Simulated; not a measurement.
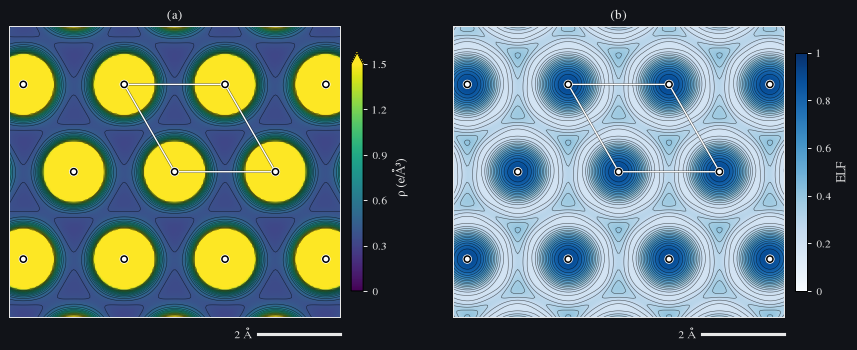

The picture shows: Mn. (a) valence pseudo-density; (b) ELF on the (001) plane of the conventional cell. Circles mark the nuclei in the plane (Mn).

Space group P6₃/mmc; a structure from a database of computed crystals, not necessarily the ambient phase; computed pressure about −14 GPa in this cell; the program warned that a starting moment wasn't kept; spin-polarised, but the moments vanished.

All numbers below come from Kohn-Sham DFT of a periodic cell, LDA, built-in PAW.

```cif
data_structure
_symmetry_space_group_name_H-M 'P 1'
_symmetry_Int_Tables_number 1
_cell_length_a 2.4670
_cell_length_b 2.4670
_cell_length_c 3.9992
_cell_angle_alpha 90.000
_cell_angle_beta 90.000
_cell_angle_gamma 120.000
_cell_volume 21.08
loop_
_atom_site_label
_atom_site_type_symbol
_atom_site_fract_x
_atom_site_fract_y
_atom_site_fract_z
_atom_site_occupancy
Mn1 Mn 0.33333 0.66667 0.25000 1
Mn2 Mn 0.66667 0.33333 0.75000 1
```

Question: Interpret the plot.

Answer: Atoms in the plane: Mn.
Mn–Mn (2.47 Å): the density is about 0.39 e/Å³ at the midpoint; the ELF is about 0.30 at the midpoint (no shared electron pair shows on this line).
Between the atoms the lowest density in this plane is 0.32 e/Å³.
The features right at Mn lie inside the PAW spheres, where the map follows smoothed inner orbitals and isn't to be read closely.

Run time: a run of the LDA single point behind this (2 atoms in its input) took 8.7 s (wall time) on one thread of Intel Xeon at 2.3 GHz, with a peak memory of 0.41 GiB. Command: `dft run input.yaml --threads 1 --pin off --max-ram 3584MiB --backend cpu --events-out ev --progress --plain --runs-dir out`. The host was shared, so the time is rough. The program was a development build.
